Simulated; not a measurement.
## Geometry relaxation of C₉H₁₂MoO₃ (part 1 of 2)

- system: C₉H₁₂MoO₃ (fac-Mo(C2H4)3(CO)3), multiplicity 3
- method: UKS PBE-D4/def2-SVP

The geometry: PBE-D4/def2-SVP start. Figures and captions count atoms from 1; the log counts them from 0 in places.

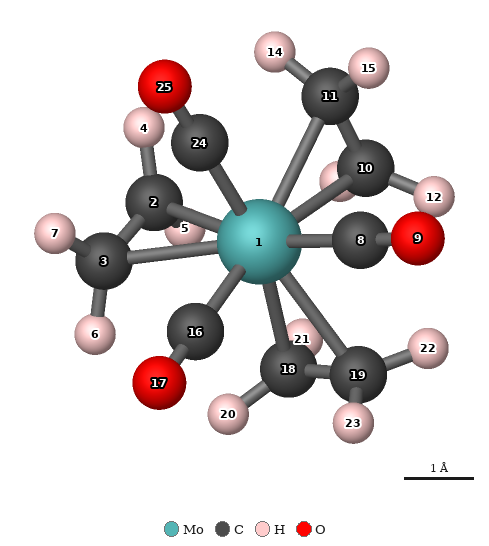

The input geometry (ball-and-stick view, seen on its broad side; atoms are numbered from 1 in the order of the input). Sticks mark near contacts.

Key numbers

```tsv
quantity	value
outcome	converged
total energy	−17495.2316 eV
mean-field energy	−17494.3051 eV
dispersion energy	−0.9265 eV
⟨S²⟩	2.003
HOMO (either spin)	−2.62 eV
LUMO (either spin)	−4.68 eV
largest force (length of the vector) at the end	0.032 eV/Å
dipole moment	2.90 D
hardware	4 threads of Intel Xeon @ 2.50GHz, 180 GiB of memory available, shared host
wall time	5 min (CPU time 11 min)
peak memory	0.78 GiB
```

The input
```yaml
crystal:
  periodic: [false, false, false]
  atoms:
    - {symbol: Mo, position_ang: [-0.291806, -0.302138, -0.297201]}
    - {symbol: C, position_ang: [0.268164, -0.415229, 2.049829]}
    - {symbol: C, position_ang: [-1.119421, -0.491409, 2.020788]}
    - {symbol: H, position_ang: [0.867376, -1.330245, 2.174443]}
    - {symbol: H, position_ang: [0.770316, 0.530880, 2.302057]}
    - {symbol: H, position_ang: [-1.743906, 0.390774, 2.228408]}
    - {symbol: H, position_ang: [-1.634494, -1.461130, 2.100361]}
    - {symbol: C, position_ang: [-0.252471, -0.429938, -2.278835]}
    - {symbol: O, position_ang: [-0.255532, -0.544475, -3.439991]}
    - {symbol: C, position_ang: [2.044902, 0.295959, -0.421000]}
    - {symbol: C, position_ang: [2.039871, -1.093104, -0.471698]}
    - {symbol: H, position_ang: [2.159341, 0.880524, -1.346791]}
    - {symbol: H, position_ang: [2.287863, 0.819756, 0.515754]}
    - {symbol: H, position_ang: [2.257723, -1.697600, 0.421858]}
    - {symbol: H, position_ang: [2.128551, -1.624407, -1.431820]}
    - {symbol: C, position_ang: [-2.273793, -0.298022, -0.425808]}
    - {symbol: O, position_ang: [-3.434684, -0.321905, -0.540553]}
    - {symbol: C, position_ang: [-0.454017, 2.042055, 0.261490]}
    - {symbol: C, position_ang: [-0.506791, 2.012638, -1.127160]}
    - {symbol: H, position_ang: [-1.380724, 2.150341, 0.845712]}
    - {symbol: H, position_ang: [0.479338, 2.309601, 0.779295]}
    - {symbol: H, position_ang: [0.381988, 2.235398, -1.736891]}
    - {symbol: H, position_ang: [-1.469117, 2.075903, -1.658095]}
    - {symbol: C, position_ang: [-0.386837, -2.285658, -0.259790]}
    - {symbol: O, position_ang: [-0.481839, -3.448568, -0.264383]}
basis:
  gaussian: {orbitals: def2-SVP}
magnetization: {spin_polarized: true, initial_magnetization: 2}
hamiltonian: {xc: pbe, dispersion: d4}
scf: {lower_state_search: "off"}
output: {orbitals: {seedname: orbitals}}
relax: {f_tol: 0.03, max_steps: 70}
```

Launched with:
```bash
dft run in.yaml --threads 4 --pin off --events-out ev --progress --plain --max-ram 9574MiB
```

Log
```
Functional definition: PBE
  name "PBE"
  cite "Perdew, Burke & Ernzerhof, Phys. Rev. Lett. 77, 3865 (1996) doi:10.1103/PhysRevLett.77.3865"
  parent pbe
  parameter kappa = 0.804
  parameter beta = 0.06672455060314922
  exchange = pbe_x(kappa = kappa, mu = beta*pi^2/3)
  correlation = pbe_c(beta = beta)
these checks for a lower state are left out or cut short: stability, starts, cluster_reference, orbital_swaps, neighbouring_geometries, increment
2850 factors; their error is unknown
mean field evaluation 1: about -17470.1683 eV, gradient 6.8e1 eV
mean field evaluation 2: about -17380.4668 eV, gradient 1.4e2 eV
mean field evaluation 4: about -17492.4950 eV, gradient 1.6e1 eV
mean field evaluation 8: about -17493.5402 eV, gradient 7.9e0 eV
mean field evaluation 16: about -17493.9234 eV, gradient 2.6e-1 eV
mean field evaluation 32: about -17493.9237 eV, gradient 1.7e-3 eV
mean field -17493.92370793 eV, -642.8898384589 hartree, gradient 5.7e-6 eV, S^2 2.003239; 0 other end points of the search recorded, 0 dependent functions left out
the calculation of the forces begins
reference -17493.92378889 eV, -642.8898414343 hartree; 53, 51 occupied and 206, 208 virtual orbitals, 2850 factors
relax step   1: F+E_penalty+E_count = -17494.85103236 eV  Δ(F+E_penalty+E_count) = +0.000e0 eV  max|allowed force component| = 9.640e-1 eV/Å  Δτ_max = 0.0000 Å  (62 SCF iters, accepted)
these checks for a lower state are left out or cut short: stability, starts, cluster_reference, orbital_swaps, neighbouring_geometries, increment
2850 factors; their error is unknown
mean field evaluation 64: about -17494.1541 eV, gradient 1.8e-6 eV
mean field -17494.15409557 eV, -642.8983050486 hartree, gradient 1.4e-6 eV, S^2 2.003569; 0 other end points of the search recorded, 0 dependent functions left out
the calculation of the forces begins
reference -17494.15417613 eV, -642.8983080091 hartree; 53, 51 occupied and 206, 208 virtual orbitals, 2850 factors
relax step   2: F+E_penalty+E_count = -17495.07535261 eV  Δ(F+E_penalty+E_count) = -2.243e-1 eV  max|allowed force component| = 5.166e-1 eV/Å  Δτ_max = 0.1941 Å  (36 SCF iters, accepted)
these checks for a lower state are left out or cut short: stability, starts, cluster_reference, orbital_swaps, neighbouring_geometries, increment
2850 factors; their error is unknown
mean field -17494.23062381 eV, -642.9011174097 hartree, gradient 1.4e-6 eV, S^2 2.003381; 0 other end points of the search recorded, 0 dependent functions left out
the calculation of the forces begins
reference -17494.23070402 eV, -642.9011203572 hartree; 53, 51 occupied and 206, 208 virtual orbitals, 2850 factors
relax step   3: F+E_penalty+E_count = -17495.14970507 eV  Δ(F+E_penalty+E_count) = -7.435e-2 eV  max|allowed force component| = 3.182e-1 eV/Å  Δτ_max = 0.1015 Å  (28 SCF iters, accepted)
these checks for a lower state are left out or cut short: stability, starts, cluster_reference, orbital_swaps, neighbouring_geometries, increment
2850 factors; their error is unknown
mean field -17494.25970919 eV, -642.9021862778 hartree, gradient 2.6e-6 eV, S^2 2.003238; 0 other end points of the search recorded, 0 dependent functions left out
the calculation of the forces begins
reference -17494.25978953 eV, -642.9021892299 hartree; 53, 51 occupied and 206, 208 virtual orbitals, 2850 factors
relax step   4: F+E_penalty+E_count = -17495.18125010 eV  Δ(F+E_penalty+E_count) = -3.155e-2 eV  max|allowed force component| = 2.068e-1 eV/Å  Δτ_max = 0.0610 Å  (29 SCF iters, accepted)
these checks for a lower state are left out or cut short: stability, starts, cluster_reference, orbital_swaps, neighbouring_geometries, increment
2850 factors; their error is unknown
mean field -17494.28377992 eV, -642.9030708604 hartree, gradient 2.9e-6 eV, S^2 2.002906; 0 other end points of the search recorded, 0 dependent functions left out
the calculation of the forces begins
reference -17494.28386015 eV, -642.9030738089 hartree; 53, 51 occupied and 206, 208 virtual orbitals, 2850 factors
relax step   5: F+E_penalty+E_count = -17495.20943138 eV  Δ(F+E_penalty+E_count) = -2.818e-2 eV  max|allowed force component| = 2.653e-1 eV/Å  Δτ_max = 0.1313 Å  (30 SCF iters, accepted)
these checks for a lower state are left out or cut short: stability, starts, cluster_reference, orbital_swaps, neighbouring_geometries, increment
2850 factors; their error is unknown
mean field evaluation 96: about -17494.2958 eV, gradient 2.4e-1 eV
mean field -17494.29612662 eV, -642.9035245934 hartree, gradient 2.2e-6 eV, S^2 2.002770; 0 other end points of the search recorded, 0 dependent functions left out
the calculation of the forces begins
reference -17494.29620665 eV, -642.9035275347 hartree; 53, 51 occupied and 206, 208 virtual orbitals, 2850 factors
relax step   6: F+E_penalty+E_count = -17495.22161354 eV  Δ(F+E_penalty+E_count) = -1.218e-2 eV  max|allowed force component| = 1.814e-1 eV/Å  Δτ_max = 0.0280 Å  (26 SCF iters, accepted)
these checks for a lower state are left out or cut short: stability, starts, cluster_reference, orbital_swaps, neighbouring_geometries, increment
2850 factors; their error is unknown
mean field -17494.30403592 eV, -642.9038152550 hartree, gradient 2.8e-6 eV, S^2 2.002590; 0 other end points of the search recorded, 0 dependent functions left out
the calculation of the forces begins
reference -17494.30411568 eV, -642.9038181861 hartree; 53, 51 occupied and 206, 208 virtual orbitals, 2850 factors
relax step   7: F+E_penalty+E_count = -17495.23028101 eV  Δ(F+E_penalty+E_count) = -8.667e-3 eV  max|allowed force component| = 7.979e-2 eV/Å  Δτ_max = 0.0576 Å  (27 SCF iters, accepted)
these checks for a lower state are left out or cut short: stability, starts, cluster_reference, orbital_swaps, neighbouring_geometries, increment
2850 factors; their error is unknown
mean field -17494.30503675 eV, -642.9038520345 hartree, gradient 2.6e-6 eV, S^2 2.002587; 0 other end points of the search recorded, 0 dependent functions left out
the calculation of the forces begins
reference -17494.30511637 eV, -642.9038549607 hartree; 53, 51 occupied and 206, 208 virtual orbitals, 2850 factors
relax step   8: F+E_penalty+E_count = -17495.23113225 eV  Δ(F+E_penalty+E_count) = -8.512e-4 eV  max|allowed force component| = 3.235e-2 eV/Å  Δτ_max = 0.0199 Å  (25 SCF iters, accepted)
these checks for a lower state are left out or cut short: stability, starts, cluster_reference, orbital_swaps, neighbouring_geometries, increment
2850 factors; their error is unknown
mean field -17494.30498144 eV, -642.9038500019 hartree, gradient 2.1e-6 eV, S^2 2.002583; 0 other end points of the search recorded, 0 dependent functions left out
the calculation of the forces begins
reference -17494.30506104 eV, -642.9038529274 hartree; 53, 51 occupied and 206, 208 virtual orbitals, 2850 factors
relax step   9: F+E_penalty+E_count = -17495.23152204 eV  Δ(F+E_penalty+E_count) = -3.898e-4 eV  max|allowed force component| = 2.811e-2 eV/Å  Δτ_max = 0.0101 Å  (27 SCF iters, accepted)
```

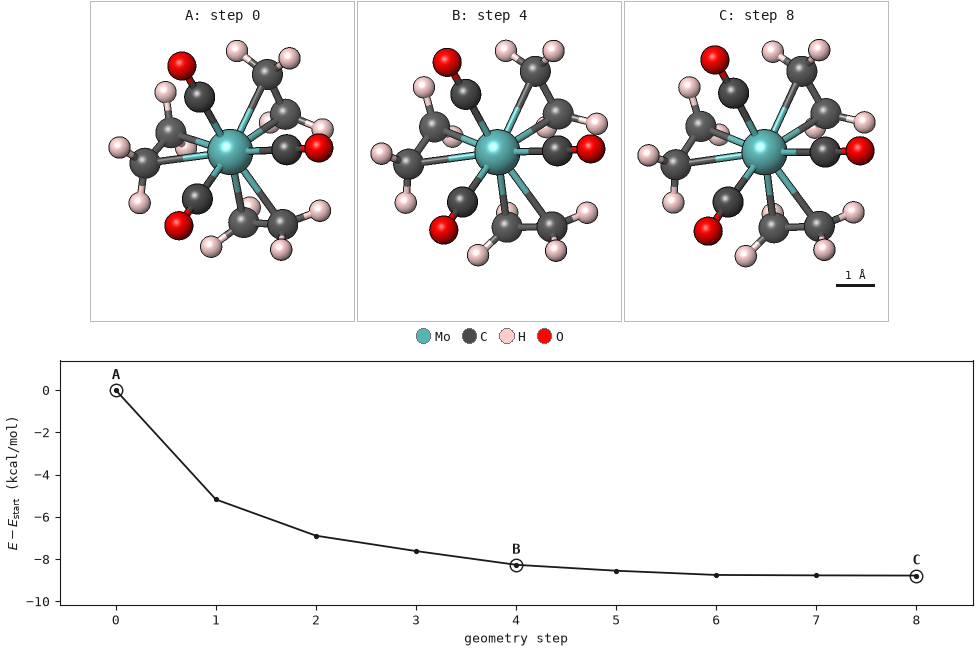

Frames of the relaxation (ball-and-stick view, seen on its broad side) above the curves, on which the letters mark them (the first geometry is step 0 here and step 1 in the log).

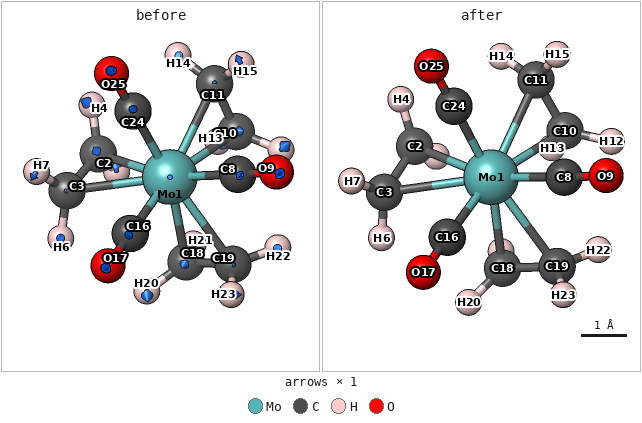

Before (left) and after (right) the relaxation, at one scale (ball-and-stick view, seen on its broad side). The blue arrows give the displacements, at true length. After 8 geometry steps the energy has fallen by 8.77 kcal/mol. Largest force component: 0.96 eV/Å at the start, 0.028 eV/Å at the end. The largest moves after the best rigid fit, 0.41 Å, are those of H4, H12 and H20. By element the largest moves are H 0.41 Å, O 0.34 Å, C 0.28 Å, Mo 0.08 Å. Distances before and after: Mo1–C3 2.469 → 2.529 Å, Mo1–C10 2.415 → 2.356 Å, Mo1–C11 2.468 → 2.524 Å, Mo1–C16 1.986 → 2.017 Å. Among the angles that change: Mo1–C2–H4 106.0° → 114.7°, Mo1–C2–H5 106.8° → 99.6°, Mo1–C11–H15 107.0° → 112.6°. (Atoms are counted from 1 in the order of the input.)

```
Total energy: -17495.23160164 eV, -642.9379026664 hartree
Atom 0 at    -0.244680    -0.253881    -0.251838 Å, force     0.014216     0.028113     0.000818 eV/Å
Atom 1 at     0.211359    -0.681223     2.020997 Å, force    -0.003909    -0.005233    -0.004501 eV/Å
Atom 2 at    -1.186386    -0.492065     2.083691 Å, force     0.006743    -0.021806     0.007734 eV/Å
Atom 3 at     0.652768    -1.669215     2.223588 Å, force    -0.001175    -0.004238     0.007253 eV/Å
Atom 4 at     0.883931     0.168883     2.236452 Å, force     0.005159     0.010293    -0.002188 eV/Å
Atom 5 at    -1.617010     0.481029     2.361983 Å, force    -0.004289     0.014102    -0.003571 eV/Å
Atom 6 at    -1.854271    -1.361609     2.180731 Å, force    -0.001863    -0.005611     0.001118 eV/Å
Atom 7 at    -0.129223    -0.246271    -2.264081 Å, force    -0.013675    -0.004573    -0.009673 eV/Å
Atom 8 at    -0.050707    -0.276411    -3.428876 Å, force     0.008245     0.001320     0.006229 eV/Å
Atom 9 at     2.017182     0.237978    -0.689513 Å, force    -0.000625    -0.015260     0.002830 eV/Å
Atom 10 at     2.102505    -1.154659    -0.474211 Å, force     0.004220     0.012929    -0.007775 eV/Å
Atom 11 at     2.214163     0.664359    -1.685186 Å, force     0.001329    -0.000792    -0.006627 eV/Å
Atom 12 at     2.219346     0.929716     0.148413 Å, force    -0.002682     0.005609     0.010585 eV/Å
Atom 13 at     2.385764    -1.562296     0.507349 Å, force     0.002562    -0.002630     0.012462 eV/Å
Atom 14 at     2.214544    -1.836595    -1.330854 Å, force    -0.004088    -0.004665    -0.007582 eV/Å
Atom 15 at    -2.259627    -0.170790    -0.243172 Å, force    -0.012205    -0.009755    -0.000724 eV/Å
Atom 16 at    -3.425553    -0.113385    -0.273967 Å, force     0.008109     0.006237    -0.000202 eV/Å
Atom 17 at    -0.717104     2.008174     0.205239 Å, force     0.000614    -0.001765    -0.010332 eV/Å
Atom 18 at    -0.506365     2.071381    -1.189318 Å, force    -0.014716     0.001673     0.008709 eV/Å
Atom 19 at    -1.715335     2.194780     0.630322 Å, force    -0.005524     0.003262    -0.000813 eV/Å
Atom 20 at     0.118442     2.237628     0.891223 Å, force     0.010260    -0.002799     0.005924 eV/Å
Atom 21 at     0.468638     2.366049    -1.604475 Å, force     0.013071     0.001537    -0.003604 eV/Å
Atom 22 at    -1.366479     2.156242    -1.870848 Å, force    -0.006939    -0.000810    -0.003345 eV/Å
Atom 23 at    -0.202749    -2.266344    -0.130775 Å, force    -0.003987    -0.011603    -0.007834 eV/Å
Atom 24 at    -0.213151    -3.431473    -0.052896 Å, force     0.001151     0.006464     0.005109 eV/Å
Dipole moment:     0.343096     0.356295     0.347482 e Å
Checks for a lower state left out: stability, starts, cluster_reference, orbital_swaps, neighbouring_geometries, increment
```

Trajectory as extended XYZ (Å, eV, eV/Å), 9 frames, from step=1 to step=9
```
25
Properties=species:S:1:pos:R:3:forces:R:3 step=1 energy=-17494.85103
Mo   -0.2918   -0.3021   -0.2972    0.9424   0.9640   0.9562
C     0.2682   -0.4152    2.0498    0.1591  -0.3819  -0.1130
C    -1.1194   -0.4914    2.0208   -0.6240  -0.1283   0.3886
H     0.8674   -1.3302    2.1744    0.0164   0.0386   0.1140
H     0.7703    0.5309    2.3021    0.0471   0.0246  -0.1079
H    -1.7439    0.3908    2.2284    0.0099   0.0056   0.0258
H    -1.6345   -1.4611    2.1004    0.0240  -0.0300   0.0144
C    -0.2525   -0.4299   -2.2788    0.3465   0.0307  -0.3514
O    -0.2555   -0.5445   -3.4400   -0.0922  -0.0348  -0.3307
C     2.0449    0.2960   -0.4210   -0.1287   0.1433  -0.3869
C     2.0399   -1.0931   -0.4717    0.3969  -0.6161  -0.1114
H     2.1593    0.8805   -1.3468    0.1142   0.0188   0.0383
H     2.2879    0.8198    0.5158   -0.1093   0.0461   0.0238
H     2.2577   -1.6976    0.4219    0.0276   0.0103   0.0030
H     2.1286   -1.6244   -1.4318    0.0133   0.0232  -0.0305
C    -2.2738   -0.2980   -0.4258   -0.3681   0.3503   0.0110
O    -3.4347   -0.3219   -0.5406   -0.3161  -0.0994  -0.0302
C    -0.4540    2.0421    0.2615   -0.3768  -0.1299   0.1389
C    -0.5068    2.0126   -1.1272   -0.1258   0.3811  -0.6100
H    -1.3807    2.1503    0.8457    0.0354   0.1139   0.0173
H     0.4793    2.3096    0.7793    0.0254  -0.1068   0.0471
H     0.3820    2.2354   -1.7369    0.0041   0.0246   0.0100
H    -1.4691    2.0759   -1.6581   -0.0294   0.0148   0.0224
C    -0.3868   -2.2857   -0.2598    0.0344  -0.3557   0.3543
O    -0.4818   -3.4486   -0.2644   -0.0263  -0.3072  -0.0931
```
